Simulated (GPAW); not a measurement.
## Dielectric function and optical constants of PbO2 (Plattnerite)

Aim: the dielectric function of PbO2 (Plattnerite), and the optical constants that follow from it.

Calculated with GPAW 26.7.0; DFT, PBE, plane-wave PAW (GPAW data sets), scalar-relativistic, RPA, optical limit.

## (1) The starting structure

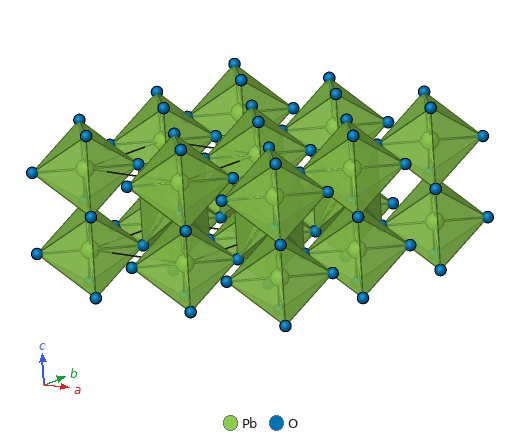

The starting structure, seen slightly off an axis (lead green, oxygen blue). 2×2×1 cells are drawn. Some periodic images of atoms are drawn too.

## (2) Ground state

The self-consistent density comes first; it also tells whether there is a gap, which decides the occupations and the need for a Drude term.

This step: DFT, PBE, plane-wave PAW (GPAW data sets), scalar-relativistic, ground state (GPAW 26.7.0).

Contents of gs.py:

```python
from ase import Atoms
from ase.dft.bandgap import bandgap
from gpaw import GPAW, PW, FermiDirac

atoms = Atoms(['Pb', 'Pb', 'O', 'O', 'O', 'O'],
              cell=[[4.957700000000, 0.000000000000, 0.000000000000],
                    [0.000000000000, 4.957700000000, 0.000000000000],
                    [0.000000000000, 0.000000000000, 3.387900000000]],
              scaled_positions=[[0.500000000000, 0.500000000000, 0.500000000000],
                                [0.000000000000, 0.000000000000, 0.000000000000],
                                [0.807200000000, 0.192800000000, 0.500000000000],
                                [0.692800000000, 0.692800000000, 0.000000000000],
                                [0.192800000000, 0.807200000000, 0.500000000000],
                                [0.307200000000, 0.307200000000, 0.000000000000]],
              pbc=[True, True, True])
atoms.calc = GPAW(mode=PW(400), xc='PBE', kpts={'size': (5, 5, 7), 'gamma': True},
                  occupations=FermiDirac(0.05), maxiter=150, txt='gs.txt')
print('energy (eV)', atoms.get_potential_energy())
print('Fermi level (eV)', atoms.calc.get_fermi_level())
print('valence electrons', atoms.calc.get_number_of_electrons())
print('gap (eV)', bandgap(atoms.calc, output=None)[0])
print('direct gap (eV)', bandgap(atoms.calc, direct=True, output=None)[0])
atoms.calc.write('gs.gpw')
```

The run is started by

```console
$ OMP_NUM_THREADS=1 python gs.py
```

Numbers of over 12 decimals in the logs are rounded to 6 here.

The log of the run:

```text
__  _  _
 | _ |_)|_||  |
 |__||  | ||/\| - 26.7.0

Versions:
  Python: 3.12.14
  ASE:    3.29.0
  Numpy:  2.5.5
  Scipy:  1.18.1
  Libxc:  7.0.0

Input parameters:
  mode=PW(ecut=400.0),
  kpts=MonkhorstPack(size=(5, 5, 7), gamma=True),
  maxiter=150,
  occupations=Occupations(name='fermi-dirac', width=0.05, fixmagmom=False),
  xc=XC(name='PBE')

Diagonalizing LCAO Hamiltonian
Converting LCAO to pw mode
    .-----------.
   /|           |
  / |           |
 *  | O  Pb     |
 |  .------O----.
 | /       O   /
 |/   O       /
 Pb----------*

Atoms  # Å, Bohr magnetons
|   | symbol |        x |        y |        z |    initial magnetic moments |
| 0 |     Pb | 2.478850 | 2.478850 | 1.693950 | ( 0.0000,  0.0000,  0.0000) |
| 1 |     Pb | 0.000000 | 0.000000 | 0.000000 | ( 0.0000,  0.0000,  0.0000) |
| 2 |      O | 4.001855 | 0.955845 | 1.693950 | ( 0.0000,  0.0000,  0.0000) |
| 3 |      O | 3.434695 | 3.434695 | 0.000000 | ( 0.0000,  0.0000,  0.0000) |
| 4 |      O | 0.955845 | 4.001855 | 1.693950 | ( 0.0000,  0.0000,  0.0000) |
| 5 |      O | 1.523005 | 1.523005 | 0.000000 | ( 0.0000,  0.0000,  0.0000) |

Unit cell  # Å
| periodic |        x |        y |        z |  lengths |    angles |
|      yes | 4.957700 | 0.000000 | 0.000000 | 4.957700 | 90.000000 |
|      yes | 0.000000 | 4.957700 | 0.000000 | 4.957700 | 90.000000 |
|      yes | 0.000000 | 0.000000 | 3.387900 | 3.387900 | 90.000000 |

Number of symmetries: 8
Symmetry operations  # r_c * U_cc + t_c -> r_c
|   | kind |            matrix            |
| 0 |  E   |  1, 0, 0,  0, 1, 0,  0, 0, 1 |
| 1 |  σ   |  1, 0, 0,  0, 1, 0,  0, 0,-1 |
| 2 |  σ   |  0, 1, 0,  1, 0, 0,  0, 0, 1 |
| 3 |  C2  |  0, 1, 0,  1, 0, 0,  0, 0,-1 |
| 4 |  σ   |  0,-1, 0, -1, 0, 0,  0, 0, 1 |
| 5 |  C2  |  0,-1, 0, -1, 0, 0,  0, 0,-1 |
| 6 |  C2  | -1, 0, 0,  0,-1, 0,  0, 0, 1 |
| 7 |  i   | -1, 0, 0,  0,-1, 0,  0, 0,-1 |

BZ-sampling:
  Number of BZ points: 175
  Number of IBZ points: 36

  Monkhorst-Pack size: [5, 5, 7]
  Monkhorst-Pack shift: [0, 0, 0]

K-points  # in reciprocal-cell coordinates
|     |                                coordinates |     weight |
|   0 | (  0.00000000,   0.00000000,   0.00000000) | 0.00571429 |
|   1 | (  0.00000000,   0.00000000,   0.14285714) | 0.01142857 |
|   2 | (  0.00000000,   0.00000000,   0.28571429) | 0.01142857 |
|   3 | (  0.00000000,   0.00000000,   0.42857143) | 0.01142857 |
|   4 | (  0.20000000,  -0.20000000,   0.00000000) | 0.01142857 |
|   5 | (  0.20000000,  -0.20000000,   0.14285714) | 0.02285714 |
|   6 | (  0.20000000,  -0.20000000,   0.28571429) | 0.02285714 |
|   7 | (  0.20000000,  -0.20000000,   0.42857143) | 0.02285714 |
|   8 | (  0.20000000,   0.00000000,   0.00000000) | 0.02285714 |
|   9 | (  0.20000000,   0.00000000,   0.14285714) | 0.04571429 |
| ... |                                            |            |
|  35 | (  0.40000000,   0.40000000,   0.42857143) | 0.02285714 |

Plane wave coefficients: 1535
Cutoff: 400.0 eV

Spin-components: 1 (collinear spins)
Bands:           34
Projectors:      32
Spin-degeneracy: 2
Datatype:        complex128

Parallelization:
  kpt:    1
  domain: 1
  band:   1

Density:
  Valence electrons: 52.0
  Components: 1
  Grid points: [24 24 16]
  Charge: 0.0  # |e|

Potential:
  Grid points: [24 24 16]

species:
  Pb:
    name:    Lead
    id:
    Z:       82.0
    valence: 14
    core:    68
    charge:  0.0  # [|e|]
    compensation charges:
      type: gauss
      rc: 0.38  # [Å]
      lmax: 2
    cutoffs:
      filter: 2.36  # [Å]
      core: 2.43  # [Å]
    projectors
    | kind |    occ | energy [eV] | rcut [Å] |
    |   6s |  2.000 |     -11.969 |    1.259 |
    |   6p |  2.000 |      -3.506 |    1.275 |
    |   5d | 10.000 |     -21.211 |    1.217 |
    |    s |        |      15.243 |    1.259 |
    |    p |        |      23.705 |    1.275 |
    |    d |        |       6.001 |    1.217 |

    Using partial waves for Pb as LCAO basis

  O:
    name:    Oxygen
    id:
    Z:       8.0
    valence: 6
    core:    2
    charge:  0.0  # [|e|]
    compensation charges:
      type: gauss
      rc: 0.21  # [Å]
      lmax: 2
    cutoffs:
      filter: 1.17  # [Å]
      core: 0.83  # [Å]
    projectors
    | kind |    occ | energy [eV] | rcut [Å] |
    |   2s |  2.000 |     -23.961 |    0.688 |
    |   2p |  4.000 |      -9.029 |    0.598 |
    |    s |        |       3.251 |    0.688 |
    |    p |        |      18.182 |    0.598 |
    |    d |        |       0.000 |    0.619 |

    Using partial waves for O as LCAO basis

Reference energy: -1142712.335933  # eV

eigensolver:
  PPCG
  Converge bands: occupied
  niter=2

density mixing:
  MSR1-Mixer
  Pratt-step length: 0.05
  Maximum mixing coefficient: 0.75
  Old densities: 10
  SVD Regularization: 0.005
  Good broyden scale: 1.0
  Trust region scale: 1.0
  Backstep threshold: 4.0
  History deletion threshold: 6.0
  Fourier metric: weight=20.0, sigma=0.015

occupation numbers:
  Fermi-Dirac:
    width: 0.0500  # eV

poisson solver:
  ecut: 3200.0  # eV

xc functional:
  name: PBE with 2 nearest neighbor stencil

convergence criteria:
- Maximum [total energy] change in last 3 cyles: 0.0005 eV / valence electron
- Maximum integral of absolute [dens]ity change: 0.0001 electrons / valence electron
- Maximum integral of absolute [eigenst]ate change: 4e-08 eV^2 / valence electron
maximum number of iterations: 150

SCF iterations
|iter     |      energy | eigst |  dens |
|iter:   1||  -29.863378 | +0.24 |       |
|iter:   2||  -28.812845 | -1.31 | -0.91 |
|iter:   3||  -25.889666 | -0.53 | -0.97 |
|iter:   4||  -25.841149 | -2.65 | -1.46 |
|iter:   5||  -25.841123 | -3.22 | -1.84 |
|iter:   6||  -25.841845c| -4.37 | -2.86 |
|iter:   7||  -25.841768c| -4.37 | -3.09 |
|iter:   8||  -25.841820c| -5.56 | -3.29 |
|iter:   9||  -25.841822c| -6.88 | -4.18c|
|iter:  10||  -25.841822c| -7.59c| -4.75c|

Converged in 10 steps
SCF loop duration: 23.387 s (2.339 s/step)
Energy contributions relative to reference atoms: (reference = -1142712.335933)

Energy contributions:
  Kinetic:          46.479580
  Coulomb:         -31.859396
  Zero:             -0.786928
  External:          0.000000
  Xc:              -39.674047
  Entropy:          -0.002061
  Spinorbit:         0.000000
  ----------------------------
  Free energy:     -25.842852
  Extrapolated:    -25.841822

dipole moment: (-20.163901, -20.163901, -33.003591)  # |e|*Ang

Fermi level: 5.333
Eigenvalues  # (at kpt = [0.000, 0.000, 0.000])
| band index |      eig [eV] | occ [0-2] |
|          0 |       -13.396 |     2.000 |
|        ... |               |           |
|         19 |         3.397 |     2.000 |
|         20 |         3.472 |     2.000 |
|         21 |         4.622 |     2.000 |
|         22 |         4.622 |     2.000 |
|         23 |         4.637 |     2.000 |
|         24 |         4.637 |     2.000 |
|         25 |         4.637 |     2.000 |
|         26 |         5.319 |     1.144 |
|         27 |         9.711 |     0.000 |
|         28 |        11.114 |     0.000 |
|         29 |        11.114 |     0.000 |
|         30 |        14.950 |     0.000 |
|         31 |        15.257 |     0.000 |
|         32 |        16.510 |     0.000 |
|         33 |        19.164 |     0.000 |

No gap
No difference between direct/indirect transitions

--- standard output ---
energy (eV) -25.841822
Fermi level (eV) 5.333404
valence electrons 52.0
gap (eV) 0.0
direct gap (eV) 0.0
```

The job ended after 28 s (1 thread of Intel Xeon Platinum 8375C at 2.90GHz (Ice Lake), shared host; peak memory 0.19 GiB).

This step gave:

```
energy       : -25.84 eV
Fermi energy : 5.333 eV
electrons    : 52
```

There are states at the Fermi level within the smearing, so the occupations stay smeared and the carriers get a Drude term.

## (3) Bands for the response

The response needs many more empty bands than the density does.

This step: DFT, PBE, plane-wave PAW (GPAW data sets), scalar-relativistic, bands at fixed density (GPAW 26.7.0).

Contents of nscf.py:

```python
from ase.dft.bandgap import bandgap
from gpaw import GPAW, FermiDirac

calc = GPAW('gs.gpw').fixed_density(kpts={'size': (8, 8, 12), 'gamma': True}, nbands=61, convergence={'bands': 55},
                                    occupations=FermiDirac(0.05), txt='nscf.txt')
print('gap (eV)', bandgap(calc, output=None)[0])
print('direct gap (eV)', bandgap(calc, direct=True, output=None)[0])
print('top band over the Fermi level (eV)', min(calc.get_eigenvalues(kpt=k)[54] for k in range(len(calc.get_ibz_k_points()))) - calc.get_fermi_level())
calc.write('full.gpw', mode='all')
```

The run is started by

```console
$ OMP_NUM_THREADS=1 python nscf.py
```

The log of the run:

```text
Diagonalizing LCAO Hamiltonian
Converting LCAO to pw mode
convergence criteria:
- Maximum integral of absolute [eigenst]ate change: 4e-08 eV^2 / valence electron
maximum number of iterations: 150

SCF iterations
|iter     |      energy | eigst |  dens |
|iter:   1||             | +2.98 |       |
|iter:   2||             | +1.88 |       |
|iter:   3||             | +0.92 |       |
|iter:   4||             | -0.12 |       |
|iter:   5||             | -0.87 |       |
|iter:   6||             | -1.72 |       |
|iter:   7||             | -2.40 |       |
|iter:   8||             | -3.22 |       |
|iter:   9||             | -3.93 |       |
|iter:  10||             | -4.73 |       |
|iter:  11||             | -5.42 |       |
|iter:  12||             | -6.18 |       |
|iter:  13||             | -6.79 |       |
|iter:  14||             | -7.28 |       |
|iter:  15||             | -7.69c|       |
SCF steps: 15
  __  _  _
 | _ |_)|_||  |
 |__||  | ||/\| - 26.7.0

Versions:
  Python: 3.12.14
  ASE:    3.29.0
  Numpy:  2.5.5
  Scipy:  1.18.1
  Libxc:  7.0.0

Input parameters:
  mode=PW(ecut=400.0),
  convergence={'bands': 55},
  gpts=array([24, 24, 16]),
  kpts=MonkhorstPack(size=(8, 8, 12), gamma=True),
  maxiter=150,
  nbands=61,
  occupations=Occupations(name='fermi-dirac', width=0.05, fixmagmom=False),
  parallel={},
  xc=XC(name='PBE')

--- standard output ---
gap (eV) 0.0
direct gap (eV) 0.0
top band over the Fermi level (eV) 25.105955
```

The job ended after 4.7 min (1 thread; peak memory 0.44 GiB).

[end of part 1 of 2]

[Machine, clock and banner lines and Python warnings are left out of the logs.]

[Logs are printed without paths, hosts, clocks, repeated set-up lines and the standing remarks that a program may print on its own settings, such as how far it seeks lower states.]

[Hosts, paths, dates, database ids (printed as entryN), source tags and the programs' standing remarks are cut or masked in the printed files.]
